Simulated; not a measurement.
# RbBr: infrared lines

RbBr, cubic, space group Pm3̄m (No. 221), with a = 3.968 Å. Zone-centre modes computed with LDA by linear response on a 2 × 2 × 2 mesh of wavevectors (a plane-wave cutoff of 490 eV and 6 × 6 × 6 k-points), at the computed lattice constants. Each line is drawn with a width of 4 cm⁻¹, chosen for the plot; the lines are those of transverse modes, and the longitudinal ones of polar modes lie higher.

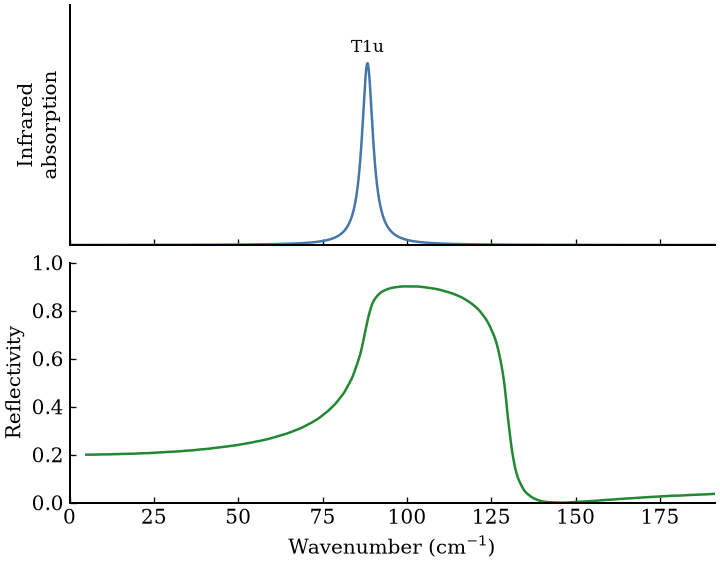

With two atoms in the primitive cell there are 3 optical modes. The two transverse ones lie at 88.3 cm⁻¹; the longitudinal one is lifted by its electric field. The vibrations raise the dielectric constant from 3.17 (electrons alone) to 6.85. By the Lyddane–Sachs–Teller relation the longitudinal partner of the single infrared mode then lies at 130 cm⁻¹. More than 80 % of the light is reflected from about 90 to 120 cm⁻¹: the reststrahlen band. The reflectivity treats each mode as an oscillator whose damping is assumed to be 2 % of its frequency.

RbBr normally takes another structure (Fm3̄m).

Cost of the run (DFPT phonons, LDA, RbBr, 2 atoms, k-mesh 6×6×6, cutoff 489.8 eV, q-mesh 2×2×2): 44 s of wall time on 2 threads of Arm Neoverse N1, shared host.
